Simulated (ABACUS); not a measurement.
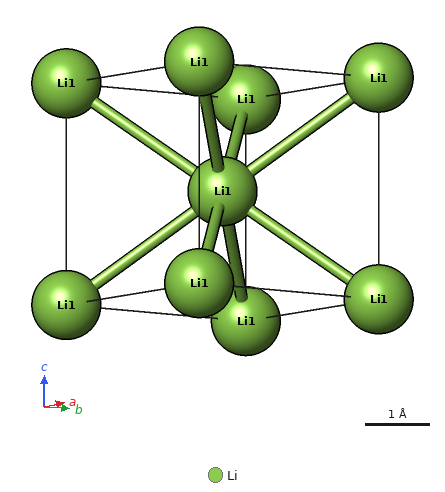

Figure 1. The structure (ball-and-stick view of the cell 2 times as large as that of the calculation, set on its symmetry axes, seen at an oblique angle; atoms are numbered from 1 in the order of the input). Near neighbours in the crystal (not all of them lie inside the picture): Li has 8 Li at 3.04 Å.

# Band-structure run, with input and output: Li

The run: band-structure run of Li (Im-3m, 1 atom in the cell). Method and program: Kohn-Sham DFT of a periodic cell, PBE, PseudoDojo NC SR 0.5 PBE standard, no spin polarisation (ABACUS 3.10.1).

The structure derives from an entry of the Crystallography Open Database. It belongs to a series of runs on one base structure; here: bands on the converged density.

The input
```
INPUT_PARAMETERS
suffix              Li
calculation         nscf
basis_type          lcao
pseudo_dir          ./
orbital_dir         ./
symmetry            -1
dft_functional      pbe
ecutwfc             100.0
pseudo_rcut         10
nspin               1
nbands              6
ks_solver           genelpa
smearing_method     fd
smearing_sigma      0.00367493
scf_thr             1e-07
scf_nmax            100
mixing_type         broyden
mixing_beta         0.7
init_chg            file
out_band            1
```

File STRU
```
ATOMIC_SPECIES
Li 6.9400 Li.upf

NUMERICAL_ORBITAL
Li_confined-atom_8au_3s1p.orb

LATTICE_CONSTANT
1.8897261246

LATTICE_VECTORS
-1.7546500000 1.7546500000 1.7546500000
1.7546500000 -1.7546500000 1.7546500000
1.7546500000 1.7546500000 -1.7546500000

ATOMIC_POSITIONS
Direct

Li
0.0
1
0.0000000000 0.0000000000 0.0000000000 1 1 1
```

File KPT
```
K_POINTS
8
Line
0.00000000 0.00000000 0.00000000 10 // G
0.50000000 -0.50000000 0.50000000 10 // H
0.00000000 0.00000000 0.50000000 10 // N
0.00000000 0.00000000 0.00000000 10 // G
0.25000000 0.25000000 0.25000000 10 // P
0.50000000 -0.50000000 0.50000000 1 // H
0.25000000 0.25000000 0.25000000 10 // P
0.00000000 0.00000000 0.50000000 1 // N
```

Hardware: 4 threads of AMD EPYC (Zen 3), 16 GiB of memory available, shared host.

Run as:
```bash
OMP_NUM_THREADS=1 mpirun -np 4 abacus > log
```

The program's output
```
ABACUS v3.10.1

               Atomic-orbital Based Ab-initio Computation at UStc

 ------------------------------------------------------------------------------------

 READING GENERAL INFORMATION
                           global_out_dir = OUT.Li/
                           global_in_card = INPUT
                               pseudo_dir = ./
                              orbital_dir = ./
                                    DSIZE = 4
                                    GSIZE = 1

 READING UNITCELL INFORMATION
                                    ntype = 1
                  lattice constant (Bohr) = 1.88973
              lattice constant (Angstrom) = 1

 READING ATOM TYPE 1
                               atom label = Li
                      L=0, number of zeta = 3
                      L=1, number of zeta = 1
             number of atom for this type = 1

                        TOTAL ATOM NUMBER = 1
DIRECT COORDINATES
    atom                   x                   y                   z     mag                  vx                  vy                  vz
taud_Li1            0.0000000000        0.0000000000        0.0000000000  0.0000        0.0000000000        0.0000000000        0.0000000000

                          Volume (Bohr^3) = 145.824
                             Volume (A^3) = 21.6088

 Lattice vectors: (Cartesian coordinate: in unit of a_0)
             -1.75465            +1.75465            +1.75465
             +1.75465            -1.75465            +1.75465
             +1.75465            +1.75465            -1.75465
 Reciprocal vectors: (Cartesian coordinate: in unit of 2 pi/a_0)
                   +0           +0.284957           +0.284957
            +0.284957                  +0           +0.284957
            +0.284957           +0.284957                  +0
 The esolver type has been set to : ksdft_lcao

                PAO radial cut off (Bohr) = 10

 Read in pseudopotential file is Li.upf
                     pseudopotential type = NC
          exchange-correlation functional = PBE
                 nonlocal core correction = 0
                        valence electrons = 3
                                     lmax = 1
                           number of zeta = 2
                     number of projectors = 4
                           L of projector = 0
                           L of projector = 0
                           L of projector = 1
                           L of projector = 1
     initial pseudo atomic orbital number = 2

 SETUP THE ELECTRONS NUMBER
            electron number of element Li = 3
      total electron number of element Li = 3
            AUTOSET number of electrons:  = 3
                           occupied bands = 2
                                   NLOCAL = 6
                                   NBANDS = 6
                                   NBANDS = 6
                                   NLOCAL = 6

%%%%%%%%%%%%%%%%%%%%%%%%%%%%%%%%%%%%%%%%%%%%%%%%%%%%%%%%%%%%%%%%%%%%%%%%%%%%%%%%%%%%%%%%%%%%%%%%%%%%%%%%%%
 Warning: the number of valence electrons in pseudopotential > 1 for Li: [He] 2s1
 Pseudopotentials with additional electrons can yield (more) accurate outcomes, but may be less efficient.
 If you're confident that your chosen pseudopotential is appropriate, you can safely ignore this warning.
%%%%%%%%%%%%%%%%%%%%%%%%%%%%%%%%%%%%%%%%%%%%%%%%%%%%%%%%%%%%%%%%%%%%%%%%%%%%%%%%%%%%%%%%%%%%%%%%%%%%%%%%%%

 SETUP THE PLANE WAVE BASIS
 energy cutoff for charge/potential (unit:Ry) = 400
            fft grid for charge/potential = [ 40, 40, 40 ]
                        fft grid division = [ 5, 5, 5 ]
        big fft grid for charge/potential = [ 8, 8, 8 ]
                                     nbxx = 128
                                     nrxx = 16000

 SETUP PLANE WAVES FOR CHARGE/POTENTIAL
                    number of plane waves = 19477
                         number of sticks = 981

 PARALLEL PW FOR CHARGE/POTENTIAL
     PROC   COLUMNS(POT)             PW
        1            245           4869
        2            245           4869
        3            246           4870
        4            245           4869
 --------------- sum -------------------
        4            981          19477
                            number of |g| = 202
                                  max |g| = 35.8906
                                  min |g| = 0.162401

----------- Double Check Mixing Parameters Begin ------------
mixing_type: broyden
mixing_beta: 0.7
mixing_gg0: 1
mixing_gg0_min: 0.1
mixing_ndim: 8
----------- Double Check Mixing Parameters End ------------

 SETUP K-POINTS
                                    nspin = 1
                                   nkstot = 62
K-POINTS DIRECT COORDINATES
 KPOINTS    DIRECT_X    DIRECT_Y    DIRECT_Z  WEIGHT
       1  0.00000000  0.00000000  0.00000000  1.0000
       2  0.05000000 -0.05000000  0.05000000  1.0000
       3  0.10000000 -0.10000000  0.10000000  1.0000
       4  0.15000000 -0.15000000  0.15000000  1.0000
       5  0.20000000 -0.20000000  0.20000000  1.0000
       6  0.25000000 -0.25000000  0.25000000  1.0000
       7  0.30000000 -0.30000000  0.30000000  1.0000
       8  0.35000000 -0.35000000  0.35000000  1.0000
       9  0.40000000 -0.40000000  0.40000000  1.0000
      10  0.45000000 -0.45000000  0.45000000  1.0000
      11  0.50000000 -0.50000000  0.50000000  1.0000
      12  0.45000000 -0.45000000  0.50000000  1.0000
      13  0.40000000 -0.40000000  0.50000000  1.0000
      14  0.35000000 -0.35000000  0.50000000  1.0000
      15  0.30000000 -0.30000000  0.50000000  1.0000
      16  0.25000000 -0.25000000  0.50000000  1.0000
      17  0.20000000 -0.20000000  0.50000000  1.0000
      18  0.15000000 -0.15000000  0.50000000  1.0000
      19  0.10000000 -0.10000000  0.50000000  1.0000
      20  0.05000000 -0.05000000  0.50000000  1.0000
      21  0.00000000  0.00000000  0.50000000  1.0000
      22  0.00000000  0.00000000  0.45000000  1.0000
      23  0.00000000  0.00000000  0.40000000  1.0000
      24  0.00000000  0.00000000  0.35000000  1.0000
      25  0.00000000  0.00000000  0.30000000  1.0000
      26  0.00000000  0.00000000  0.25000000  1.0000
      27  0.00000000  0.00000000  0.20000000  1.0000
      28  0.00000000  0.00000000  0.15000000  1.0000
      29  0.00000000  0.00000000  0.10000000  1.0000
      30  0.00000000  0.00000000  0.05000000  1.0000
[... 32 further k points ...]

           k-point number in this process = 62
       minimum distributed K point number = 62

[... K-POINTS CARTESIAN COORDINATES: 62 rows ...]

[... K-POINTS DIRECT COORDINATES: 62 rows ...]

 SETUP PLANE WAVES FOR WAVE FUNCTIONS
     energy cutoff for wavefunc (unit:Ry) = 100
              fft grid for wave functions = [ 40, 40, 40 ]
                    number of plane waves = 3151
                         number of sticks = 291

 PARALLEL PW FOR WAVE FUNCTIONS
     PROC   COLUMNS(POT)             PW
        1             72            788
        2             73            788
        3             73            787
        4             73            788
 --------------- sum -------------------
        4            291           3151

 SET NONLOCAL PSEUDOPOTENTIAL PROJECTORS
 max number of nonlocal projetors among all species is 4

 -------------------------------------------
 NONSELF-CONSISTENT
 -------------------------------------------

 SETUP SEARCHING RADIUS FOR PROGRAM TO SEARCH ADJACENT ATOMS
                  longest orb rcut (Bohr) = 8
   longest nonlocal projector rcut (Bohr) = 1.42
                     search radius (Bohr) = 18.8
              searching radius is (Bohr)) = 18.8
         searching radius unit is (Bohr)) = 1.89
                         PeriodicBoundary = 1
                        Radius(unit:lat0) = 9.97
                                   glayer = [ 6, 6, 6 ]
                             glayer_minus = [ 5, 5, 5 ]

Find the coordinate range of the input atom(unit:lat0).
                                  min_tau = [ -26.3, -26.3, -26.3 ]
                                  max_tau = [ 26.3, 26.3, 26.3 ]
                                BoxNumber = [ 11, 11, 11 ]

 SETUP EXTENDED REAL SPACE GRID FOR GRID INTEGRATION
                          real space grid = [ 40, 40, 40 ]
                 big cell numbers in grid = [ 8, 8, 8 ]
             meshcell numbers in big cell = [ 5, 5, 5 ]
                        extended fft grid = [ 14, 14, 14 ]
                dimension of extened grid = [ 37, 37, 37 ]
                            UnitCellTotal = 125
              Atom number in sub-FFT-grid = 1
    Local orbitals number in sub-FFT-grid = 6
                                ParaV.nnr = 1341
                                 init_chg = file
 try to read charge from file
 Read in the charge density: OUT.Li//Li-CHARGE-DENSITY.restart

 LCAO ALGORITHM --------------- ION=   1  ELEC=   1--------------------------------
[... levels at 62 k points of this process ...]

 Density error is 0.00000000000
----------------------------------------------------------
     Energy           Rydberg                 eV
----------------------------------------------------------
 E_KohnSham     -14.4238306257       -196.2462834962
 E_KS(sigma->0) -14.4237736232       -196.2455079371
 E_Harris       -14.4238306257       -196.2462834962
 E_band         -6.7962122091        -92.4672108614
 E_one_elec     -9.7941912673        -133.2568085369
 E_Hartree      3.6396579440         49.5200868097
 E_xc           -3.3302511286        -45.3103911197
 E_Ewald        -4.9389321688        -67.1976195311
 E_entropy(-TS) -0.0001140050        -0.0015511182
 E_descf        0.0000000000         0.0000000000
 E_exx          0.0000000000         0.0000000000
 E_Fermi        0.1132784395         1.5412322372
----------------------------------------------------------

 charge density convergence is achieved
 final etot is -196.24628350 eV
 EFERMI = 1.5412322372 eV

 STATE ENERGY(eV) AND OCCUPATIONS    NSPIN == 1
 1/62 kpoint (Cartesian) = 0.0000 0.0000 0.0000 (614 pws)
       1       -45.8419      0.0322581
       2       -2.71802      0.0322581
       3        15.0244        0.00000
       4        15.0244        0.00000
       5        15.0244        0.00000
       6        34.9282        0.00000

 2/62 kpoint (Cartesian) = 0.0000 0.028496 0.0000 (608 pws)
       1       -45.8412      0.0322581
       2       -2.62401      0.0322581
       3        14.7212        0.00000
       4        14.7212        0.00000
       5        14.8785        0.00000
       6        34.5883        0.00000

 3/62 kpoint (Cartesian) = 0.0000 0.056991 0.0000 (606 pws)
       1       -45.8391      0.0322581
       2       -2.34206      0.0322581
       3        13.8620        0.00000
       4        13.8620        0.00000
       5        14.5156        0.00000
       6        33.5359        0.00000

 4/62 kpoint (Cartesian) = 0.0000 0.085487 0.0000 (604 pws)
       1       -45.8359      0.0322581
       2       -1.87073      0.0322581
       3        12.5975        0.00000
       4        12.5975        0.00000
       5        14.0950        0.00000
       6        31.7959        0.00000

 5/62 kpoint (Cartesian) = 0.0000 0.11398 0.0000 (605 pws)
       1       -45.8321      0.0322581
       2       -1.20585      0.0322581
       3        11.1485    1.14993e-85
       4        11.1485    1.14993e-85
       5        13.7555        0.00000
       6        29.5651        0.00000

 6/62 kpoint (Cartesian) = 0.0000 0.14248 0.0000 (604 pws)
       1       -45.8280      0.0322581
       2      -0.340786      0.0322581
       3        9.73141    2.34244e-73
       4        9.73141    2.34244e-73
       5        13.5707        0.00000
       6        27.1622        0.00000

[... levels at 56 further k points ...]

 --------------------------------------------
 !FINAL_ETOT_IS -196.2462834962201 eV
 --------------------------------------------

 Output bands in file: OUT.Li/BANDS_1.dat
```

Standard output
```
ABACUS v3.10.1

               Atomic-orbital Based Ab-initio Computation at UStc

%%%%%%%%%%%%%%%%%%%%%%%%%%%%%%%%%%%%%%%%%%%%%%%%%%%%%%%%%%%%%%%%%%%%%%%%%%%%%%%%%%%%%%%%%%%%%%%%%%%%%%%%%
 Warning: the number of valence electrons in pseudopotential > 1 for Li: [He] 2s1
 Pseudopotentials with additional electrons can yield (more) accurate outcomes, but may be less efficient.
 If you're confident that your chosen pseudopotential is appropriate, you can safely ignore this warning.
%%%%%%%%%%%%%%%%%%%%%%%%%%%%%%%%%%%%%%%%%%%%%%%%%%%%%%%%%%%%%%%%%%%%%%%%%%%%%%%%%%%%%%%%%%%%%%%%%%%%%%%%%

 UNIFORM GRID DIM        : 40 * 40 * 40
 UNIFORM GRID DIM(BIG)   : 8 * 8 * 8
 ---------------------------------------------------------
 ---------------------------------------------------------
 SPIN    KPOINTS         PROCESSORS  THREADS     NBASE
 1       62              4           4           6
 ---------------------------------------------------------
 Use Systematically Improvable Atomic bases
 ---------------------------------------------------------
 ELEMENT ORBITALS        NBASE       NATOM       XC
 Li      3s1p-8au        6           1
 ---------------------------------------------------------
 Initial plane wave basis and FFT box
 ---------------------------------------------------------
 -------------------------------------------
 NONSELF-CONSISTENT :
 -------------------------------------------
 START CHARGE      : file
 ITER       ETOT/eV          EDIFF/eV         DRHO     TIME/s
 GE1     -1.96246283e+02   0.00000000e+00   0.0000e+00   0.10
```

Results in brief

- outcome: converged
- space group (tolerance 0.01 Å): Im-3m (229)
- electrons treated: 3
- Fermi energy of the self-consistent step: 0.834 eV
- wall time: 1.5 s (CPU time 1.9 s)
- peak memory: 0.36 GiB

Remarks

Points of doubt noted for this run: home made orbitals.
